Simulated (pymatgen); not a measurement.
# MgCO₃: X-ray powder diffraction

MgCO₃ is trigonal, space group R3̄c (No. 167). This is a computed pattern, not a measured one: kinematic X-ray intensities for Mo Kα radiation (0.7107 Å) from 1° to 30°, with B factors of 0.8 to 0.9 Å² and neutral spherical atoms. Lines under 0.5 % of the strongest are left out.

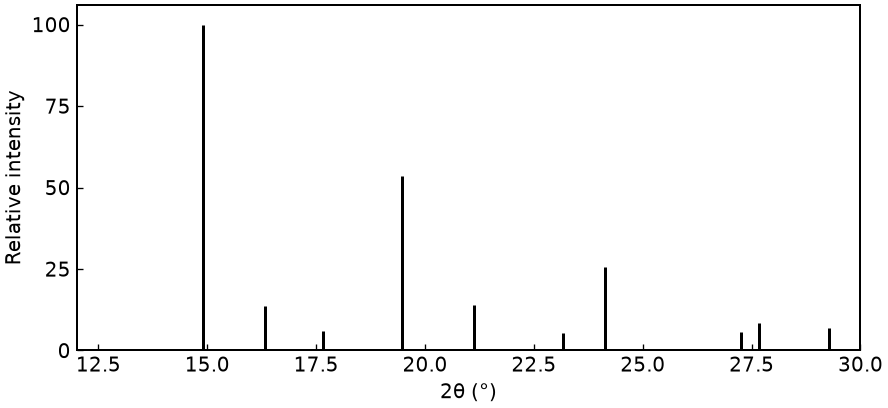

## Read from the plot

1. Which spacing of lattice planes gives the strongest line?
2. Where would the line at 19.46° stand with Co Kα radiation (1.79026 Å)?
3. (110) stands at 17.65° and (006) at 16.33°. What are a and c of this trigonal cell?

## Answers

1. d = λ / (2 sin θ) = 0.7107 / (2 × sin 7.450°) = 2.741 Å; the planes are (104).
2. The spacing stays at 2.102 Å, so sin θ = 1.79026 / (2 × 2.102) = 0.4258 and 2θ = 50.4°.
3. (110) gives a = d√(4(h² + hk + k²)/3) = 2.317 × 2.000 = 4.63 Å; (006) gives c = 6d = 6 × 2.503 = 15.02 Å.

The run (pymatgen, X-ray powder pattern, MgCO3) took 1.2 s on 1 thread of Arm Neoverse V2, shared host.
